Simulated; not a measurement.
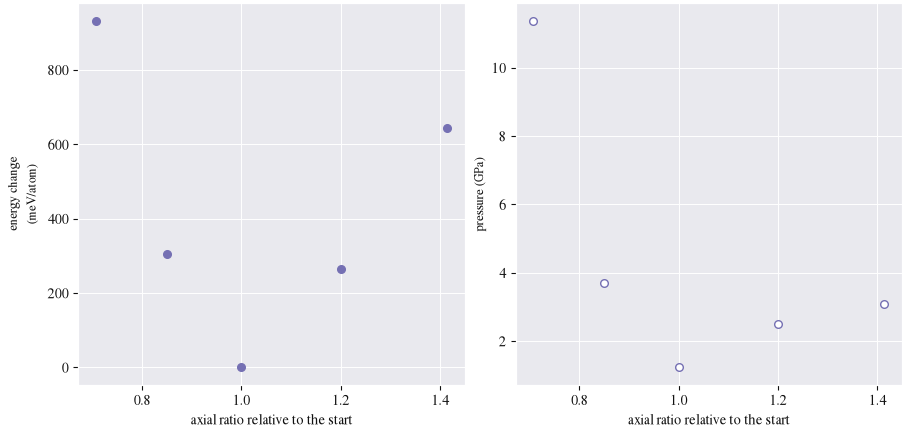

Plotted: energy change and pressure against relative axial ratio for HfOs, space group Pm-3m (No. 221).

Starting cell:
```xyz
2
Lattice="3.2390 0.0000 0.0000 0.0000 3.2390 0.0000 0.0000 0.0000 3.2390" Properties=species:S:1:pos:R:3 pbc="T T T"
Hf    0.0000    0.0000    0.0000
Os    1.6195    1.6195    1.6195
```

Computed with an electronic-structure code: deformation of a crystal at fixed volume, lengths along the axis scaled against those across it, fractional coordinates fixed, by plane-wave density functional theory with PAW datasets, free energies less that of the undisturbed cell, pressure positive in compression; scalar-relativistic. Level: r2SCAN, no spin polarisation.

- wave cutoff: 500 eV
- k mesh: 16×16×16
- occupations: Gaussian
- smearing width: 0.15 eV
- k shift: (0, 0, 0) (mesh steps)
- start: as given
- path: tetragonal
- axis direction: (0, 0, 1) (Cartesian unit vector)

Where does the curve of the energy change have its lowest point?

Answer. The lowest computed point is at relative axial ratio 1.000 (0 meV/atom).

What does the pressure do across the range?

Answer. It goes from 11.4 GPa at relative axial ratio 0.707 to 3.1 GPa at 1.414, not monotonically, with a low of 1.2 GPa at 1.000.

Keep in mind: reference crystal is not relaxed.

Timing: 4 of the runs behind this (r2SCAN single point; inputs of 2 atoms) needed 41 to 49 s of wall time each, on one thread of Arm Neoverse V2. Launch command: `dft run input.yaml --threads 1 --pin off --max-ram 2560MiB --backend cpu --events-out ev --progress --plain --runs-dir out`. The hosts were shared, so the times are rough. The program was a development build.
